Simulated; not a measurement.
**Molecular dynamics of C2H7FN2 (part 1 of 2)**

The run: molecular dynamics of C2H7FN2. Method and program: RKS r2SCAN-d4/def2-SVP.

The geometry comes from this level: PBE0-D4/def2-TZVP. Figures and captions count atoms from 1; the log counts them from 0 in places.

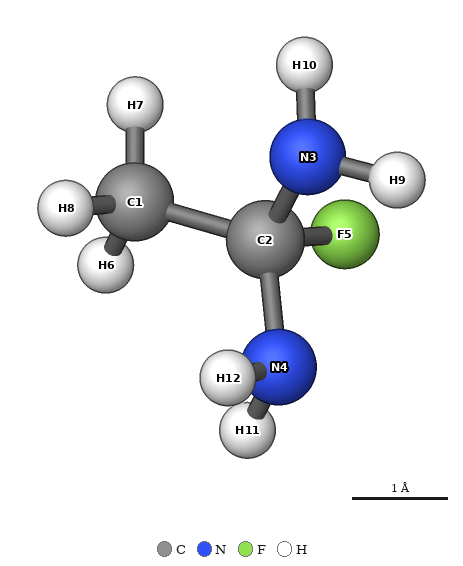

*The structure as given in the input (ball-and-stick view, seen at a tilt; atoms are numbered from 1 in the order of the input).*

Bond lengths as drawn: C–C 1.52 Å, C–F 1.41 Å, C–H 1.09 Å, C–N 1.41 to 1.43 Å and H–N 1.01 Å.

Input file:
```yaml
crystal:
  periodic: [false, false, false]
  atoms:
    - {symbol: C, position_ang: [-1.118648, 0.119998, 0.557776]}
    - {symbol: C, position_ang: [0.216775, 0.210857, -0.157329]}
    - {symbol: N, position_ang: [1.281515, -0.129702, 0.706183]}
    - {symbol: N, position_ang: [0.356181, -0.575957, -1.347860]}
    - {symbol: F, position_ang: [0.310362, 1.550247, -0.599245]}
    - {symbol: H, position_ang: [-1.918153, 0.422020, -0.119719]}
    - {symbol: H, position_ang: [-1.139806, 0.781689, 1.426606]}
    - {symbol: H, position_ang: [-1.295342, -0.903670, 0.889614]}
    - {symbol: H, position_ang: [2.166147, -0.006705, 0.230496]}
    - {symbol: H, position_ang: [1.266312, 0.418810, 1.554263]}
    - {symbol: H, position_ang: [-0.398009, -0.383240, -1.993633]}
    - {symbol: H, position_ang: [0.349667, -1.559449, -1.113052]}
basis:
  gaussian: {orbitals: def2-SVP}
hamiltonian: {xc: {name: r2SCAN}, dispersion: d4}
md: {timestep: 0.5 fs, n_steps: 20, ensemble: nve, temperature: 700, initial_velocities: maxwell_boltzmann, seed: 205}
```

Hardware: 4 threads of Arm Neoverse V1, 23 GiB of memory available, shared host.

Launch command:
```bash
dft run in.yaml --threads 4 --pin off --events-out ev --progress --plain --max-ram 10444MiB
```

Log:
```
Functional definition: r2SCAN
  name "r2SCAN"
  cite "Furness, Kaplan, Ning, Perdew & Sun, J. Phys. Chem. Lett. 11, 8208 (2020) doi:10.1021/acs.jpclett.0c02405"
  cite "Furness, Kaplan, Ning, Perdew & Sun, J. Phys. Chem. Lett. 11, 9248 (2020) doi:10.1021/acs.jpclett.0c03077"
  parent r2scan
  parameter k0 = 0.174
  parameter k1 = 0.065
  parameter a1 = 4.9479
  exchange = r2scan_x(k0 = k0, k1 = k1, a1 = a1)
  correlation = r2scan_c
1214 factors; their error is unknown
mean field evaluation 1: about -7864.6523 eV, gradient 7.2e1 eV
mean field evaluation 2: about -7856.8247 eV, gradient 9.1e1 eV
mean field evaluation 4: about -7875.3594 eV, gradient 4.2e0 eV
mean field evaluation 8: about -7875.3926 eV, gradient 5.1e-2 eV
mean field evaluation 16: about -7875.3178 eV, gradient 3.0e-4 eV
mean field -7875.31776782 eV, -289.4125898853 hartree, gradient 1.5e-5 eV, S^2 0.000000; 0 other end points of the search recorded, 0 dependent functions left out
the calculation of the forces begins
reference -7875.31777657 eV, -289.4125902070 hartree; 21, 21 occupied and 84, 84 virtual orbitals, 1214 factors
md step     0: t =     0.00 fs  T =   700.0 K  F+E_penalty+E_count = -7875.36803797 eV  E_kin = 0.904820 eV  conserved = -7874.46321798 eV  (28 SCF iters)
these checks for a lower state are left out or cut short: starts, cluster_reference, orbital_swaps, neighbouring_geometries, increment
1214 factors; their error is unknown
mean field -7875.28235613 eV, -289.4112885297 hartree, gradient 1.9e-5 eV, S^2 0.000000; 0 other end points of the search recorded, 0 dependent functions left out
[... from here on the field's lines of each further geometry are left out, up to the last ...]
md step     1: t =     0.50 fs  T =   673.0 K  F+E_penalty+E_count = -7875.33261383 eV  E_kin = 0.869925 eV  conserved = -7874.46268898 eV  (29 SCF iters)
md step     2: t =     1.00 fs  T =   618.0 K  F+E_penalty+E_count = -7875.25995323 eV  E_kin = 0.798784 eV  conserved = -7874.46116925 eV  (29 SCF iters)
md step     3: t =     1.50 fs  T =   553.2 K  F+E_penalty+E_count = -7875.17437277 eV  E_kin = 0.715127 eV  conserved = -7874.45924538 eV  (29 SCF iters)
md step     4: t =     2.00 fs  T =   501.1 K  F+E_penalty+E_count = -7875.10571258 eV  E_kin = 0.647751 eV  conserved = -7874.45796194 eV  (29 SCF iters)
md step     5: t =     2.50 fs  T =   476.3 K  F+E_penalty+E_count = -7875.07370246 eV  E_kin = 0.615604 eV  conserved = -7874.45809809 eV  (30 SCF iters)
md step     6: t =     3.00 fs  T =   477.5 K  F+E_penalty+E_count = -7875.07662486 eV  E_kin = 0.617171 eV  conserved = -7874.45945402 eV  (30 SCF iters)
md step     7: t =     3.50 fs  T =   489.8 K  F+E_penalty+E_count = -7875.09413183 eV  E_kin = 0.633095 eV  conserved = -7874.46103679 eV  (29 SCF iters)
md step     8: t =     4.00 fs  T =   494.9 K  F+E_penalty+E_count = -7875.10163625 eV  E_kin = 0.639691 eV  conserved = -7874.46194512 eV  (30 SCF iters)
md step     9: t =     4.50 fs  T =   481.2 K  F+E_penalty+E_count = -7875.08393484 eV  E_kin = 0.622006 eV  conserved = -7874.46192875 eV  (30 SCF iters)
md step    10: t =     5.00 fs  T =   447.5 K  F+E_penalty+E_count = -7875.03970999 eV  E_kin = 0.578460 eV  conserved = -7874.46125039 eV  (29 SCF iters)
md step    11: t =     5.50 fs  T =   400.7 K  F+E_penalty+E_count = -7874.97820998 eV  E_kin = 0.517905 eV  conserved = -7874.46030468 eV  (30 SCF iters)
md step    12: t =     6.00 fs  T =   351.2 K  F+E_penalty+E_count = -7874.91341966 eV  E_kin = 0.454022 eV  conserved = -7874.45939749 eV  (29 SCF iters)
md step    13: t =     6.50 fs  T =   309.8 K  F+E_penalty+E_count = -7874.85917099 eV  E_kin = 0.400447 eV  conserved = -7874.45872439 eV  (29 SCF iters)
md step    14: t =     7.00 fs  T =   284.2 K  F+E_penalty+E_count = -7874.82582249 eV  E_kin = 0.367405 eV  conserved = -7874.45841738 eV  (30 SCF iters)
md step    15: t =     7.50 fs  T =   278.1 K  F+E_penalty+E_count = -7874.81803819 eV  E_kin = 0.359492 eV  conserved = -7874.45854597 eV  (30 SCF iters)
md step    16: t =     8.00 fs  T =   289.8 K  F+E_penalty+E_count = -7874.83371486 eV  E_kin = 0.374650 eV  conserved = -7874.45906492 eV  (30 SCF iters)
md step    17: t =     8.50 fs  T =   313.3 K  F+E_penalty+E_count = -7874.86476822 eV  E_kin = 0.404980 eV  conserved = -7874.45978835 eV  (30 SCF iters)
md step    18: t =     9.00 fs  T =   340.1 K  F+E_penalty+E_count = -7874.90004461 eV  E_kin = 0.439578 eV  conserved = -7874.46046622 eV  (47 SCF iters)
md step    19: t =     9.50 fs  T =   362.2 K  F+E_penalty+E_count = -7874.92916374 eV  E_kin = 0.468231 eV  conserved = -7874.46093267 eV  (30 SCF iters)
the calculation of the forces begins
reference -7874.89514506 eV, -289.3970587855 hartree; 21, 21 occupied and 84, 84 virtual orbitals, 1214 factors
1214 factors; their error is unknown
mean field evaluation 192: about -7856.3720 eV, gradient 9.2e1 eV
mean field -7874.89513598 eV, -289.3970584517 hartree, gradient 2.3e-5 eV, S^2 0.000000; 1 other end points of the search recorded, 0 dependent functions left out
the calculation of the forces begins
reference -7874.89514506 eV, -289.3970587855 hartree; 21, 21 occupied and 84, 84 virtual orbitals, 1214 factors
md step    20: t =    10.00 fs  T =   374.4 K  F+E_penalty+E_count = -7874.94508963 eV  E_kin = 0.483886 eV  conserved = -7874.46120364 eV  (47 SCF iters)
```

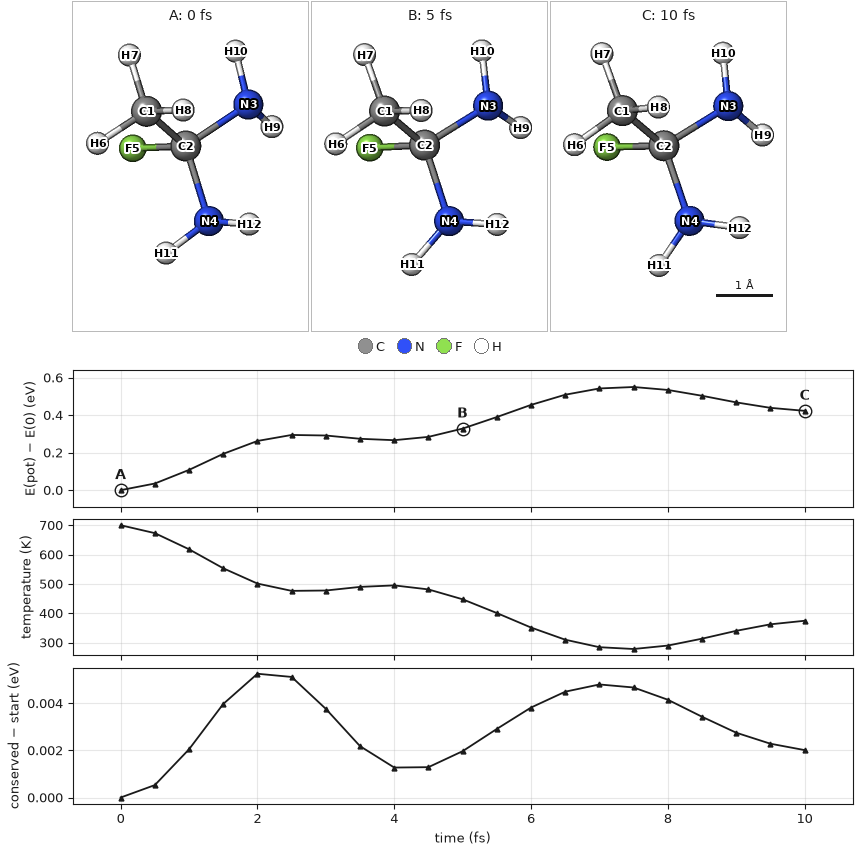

*Frames of the molecular dynamics (ball-and-stick, seen at a tilt) above the curves, on which the letters mark them.*

The trajectory kept here has 21 frames over 10 fs. The temperature starts at 700 K, ranges from 278 to 700 K and averages 341 K over the second half. The potential energy ends 0.423 eV above its first value. The conserved quantity stays within 0.0053 eV. After an unweighted best fit of the last frame on the first, the root-mean-square displacement is 0.19 Å, and H11 has moved furthest (0.35 Å).

```
Total energy: -7874.94509872 eV, -289.3988945483 hartree
Atom 0 at    -1.145501     0.160391     0.571720 Å, force     0.171481     0.678611     0.645463 eV/Å
Atom 1 at     0.192421     0.192060    -0.143352 Å, force     1.501780     0.435867    -0.948091 eV/Å
Atom 2 at     1.307867    -0.161350     0.681824 Å, force    -0.823943    -0.673986    -0.855148 eV/Å
Atom 3 at     0.369946    -0.616575    -1.329522 Å, force     0.441407     0.419261     1.795705 eV/Å
Atom 4 at     0.268081     1.604042    -0.594085 Å, force     0.051439    -1.132064     0.135519 eV/Å
Atom 5 at    -1.943406     0.429377    -0.131815 Å, force     0.005468     0.085439    -0.037303 eV/Å
Atom 6 at    -1.156409     0.909419     1.426911 Å, force     0.009993    -0.777467    -0.791141 eV/Å
Atom 7 at    -1.336914    -0.846636     0.947479 Å, force    -0.061911    -0.219661     0.199495 eV/Å
Atom 8 at     2.168338    -0.350076     0.164286 Å, force    -0.331569     0.445209     0.057697 eV/Å
Atom 9 at     1.451444     0.344260     1.528434 Å, force    -0.064848     0.546239     0.649957 eV/Å
Atom 10 at     0.000358    -0.434814    -2.219017 Å, force    -0.995866     0.711289    -1.068486 eV/Å
Atom 11 at     0.696987    -1.549105    -1.187982 Å, force     0.096569    -0.518737     0.216334 eV/Å
Dipole moment:     0.061859    -0.389169     0.065178 e Å
```

Trajectory as extended XYZ (Å, eV, eV/Å), 21 frames, from step=0 to step=20:
```
12
Properties=species:S:1:pos:R:3:forces:R:3 step=0 time_fs=0.0 energy=-7875.36804 temperature=700.0
C    -1.1186    0.1200    0.5578    0.1391  -0.0127  -0.0703
C     0.2168    0.2109   -0.1573    0.1288  -0.0657  -0.0557
N     1.2815   -0.1297    0.7062   -0.1949  -0.3474   0.0216
N     0.3562   -0.5760   -1.3479    0.2826   0.1569   0.0290
F     0.3104    1.5502   -0.5992   -0.0383   0.2514  -0.0620
H    -1.9182    0.4220   -0.1197   -0.2293   0.0999  -0.1833
H    -1.1398    0.7817    1.4266   -0.0264   0.1913   0.2430
H    -1.2953   -0.9037    0.8896   -0.0687  -0.2893   0.1127
H     2.1661   -0.0067    0.2305    0.2629   0.0777  -0.1430
H     1.2663    0.4188    1.5543    0.0229   0.1967   0.2474
H    -0.3980   -0.3832   -1.9936   -0.2438   0.0444  -0.1911
H     0.3497   -1.5594   -1.1131   -0.0349  -0.3033   0.0517
12
Properties=species:S:1:pos:R:3:forces:R:3 step=1 time_fs=0.5 energy=-7875.33261 temperature=673.0
C    -1.1192    0.1242    0.5596    0.0763  -0.8782  -0.7295
C     0.2130    0.2091   -0.1540    0.3644   0.0202  -0.3557
N     1.2822   -0.1308    0.7044    0.1616  -0.4322  -0.2162
N     0.3560   -0.5783   -1.3480    0.7086   0.3031   0.5033
F     0.3084    1.5534   -0.5991   -0.0654   0.1514  -0.0261
H    -1.9202    0.4198   -0.1167   -0.2379   0.1184  -0.2419
H    -1.1393    0.7746    1.4028   -0.0424   0.7838   1.0707
H    -1.2984   -0.9073    0.8891   -0.0251  -0.0540   0.0751
H     2.1820   -0.0257    0.2335   -0.1712   0.0390  -0.0556
H     1.2848    0.4123    1.5514   -0.0564   0.2971   0.4085
H    -0.3689   -0.3866   -2.0101   -0.6402   0.1213  -0.4670
H     0.3721   -1.5573   -1.1123   -0.0724  -0.4699   0.0344
12
Properties=species:S:1:pos:R:3:forces:R:3 step=2 time_fs=1.0 energy=-7875.25995 temperature=618.0
C    -1.1197    0.1282    0.5613   -0.0069  -1.7456  -1.4183
C     0.2092    0.2074   -0.1508    0.5911   0.1045  -0.6458
N     1.2830   -0.1320    0.7026    0.5037  -0.4943  -0.3818
N     0.3559   -0.5807   -1.3481    1.0209   0.3916   0.9285
F     0.3064    1.5565   -0.5990   -0.0909   0.0546   0.0087
H    -1.9228    0.4179   -0.1142   -0.2250   0.1286  -0.2803
H    -1.1390    0.7694    1.3816   -0.0591   1.3918   1.9022
H    -1.3015   -0.9110    0.8888    0.0176   0.1767   0.0428
H     2.1974   -0.0446    0.2364   -0.5872   0.0170   0.0206
H     1.3031    0.4066    1.5494   -0.1313   0.3604   0.5094
H    -0.3414   -0.3898   -2.0277   -0.9322   0.1807  -0.6887
H     0.3945   -1.5562   -1.1114   -0.1006  -0.5660   0.0028
12
Properties=species:S:1:pos:R:3:forces:R:3 step=3 time_fs=1.5 energy=-7875.17437 temperature=553.2
C    -1.1202    0.1318    0.5627   -0.1087  -2.4841  -1.9986
C     0.2056    0.2057   -0.1476    0.8069   0.1875  -0.9188
N     1.2838   -0.1333    0.7007    0.7961  -0.5244  -0.4450
N     0.3560   -0.5829   -1.3481    1.1803   0.4248   1.2405
F     0.3045    1.5597   -0.5989   -0.1139  -0.0394   0.0417
H    -1.9260    0.4163   -0.1124   -0.1916   0.1317  -0.2978
H    -1.1388    0.7675    1.3650   -0.0741   1.9042   2.5925
H    -1.3046   -0.9143    0.8886    0.0557   0.3816   0.0207
H     2.2115   -0.0634    0.2393   -0.9468   0.0127   0.0703
H     1.3212    0.4017    1.5487   -0.2041   0.3772   0.5339
H    -0.3160   -0.3925   -2.0469   -1.0750   0.2081  -0.7954
H     0.4165   -1.5565   -1.1106   -0.1249  -0.5798  -0.0442
12
Properties=species:S:1:pos:R:3:forces:R:3 step=4 time_fs=2.0 energy=-7875.10571 temperature=501.1
C    -1.1208    0.1349    0.5638   -0.2262  -2.9524  -2.3156
C     0.2022    0.2041   -0.1447    1.0113   0.2687  -1.1683
N     1.2848   -0.1346    0.6988    1.0164  -0.5179  -0.3953
N     0.3563   -0.5851   -1.3478    1.1769   0.4115   1.3913
F     0.3025    1.5628   -0.5988   -0.1341  -0.1309   0.0724
H    -1.9296    0.4150   -0.1114   -0.1408   0.1297  -0.2955
H    -1.1387    0.7701    1.3545   -0.0844   2.1939   2.9842
H    -1.3075   -0.9167    0.8884    0.0867   0.5446   0.0118
H     2.2232   -0.0823    0.2423   -1.2242   0.0240   0.0856
H     1.3387    0.3977    1.5493   -0.2773   0.3460   0.4786
H    -0.2933   -0.3946   -2.0681   -1.0538   0.1953  -0.7447
H     0.4383   -1.5582   -1.1098   -0.1507  -0.5126  -0.1046
12
Properties=species:S:1:pos:R:3:forces:R:3 step=5 time_fs=2.5 energy=-7875.07370 temperature=476.3
C    -1.1214    0.1375    0.5643   -0.3546  -3.0528  -2.2672
C     0.1989    0.2025   -0.1420    1.2040   0.3474  -1.3889
N     1.2859   -0.1361    0.6968    1.1509  -0.4763  -0.2412
N     0.3568   -0.5872   -1.3473    1.0351   0.3632   1.3673
F     0.3005    1.5660   -0.5986   -0.1510  -0.2203   0.1002
H    -1.9336    0.4141   -0.1110   -0.0770   0.1245  -0.2761
H    -1.1389    0.7780    1.3512   -0.0878   2.1717   2.9752
H    -1.3102   -0.9178    0.8883    0.1086   0.6550   0.0169
H     2.2321   -0.1010    0.2456   -1.4045   0.0465   0.0635
H     1.3556    0.3946    1.5510   -0.3525   0.2736   0.3536
H    -0.2731   -0.3964   -2.0910   -0.8896   0.1445  -0.5295
H     0.4597   -1.5611   -1.1093   -0.1815  -0.3772  -0.1738
```

Run time: the run behind this (12 atoms in its input) took 39 s of wall time on 4 threads of Arm Neoverse V1. The machine was shared, and the program was a development build.
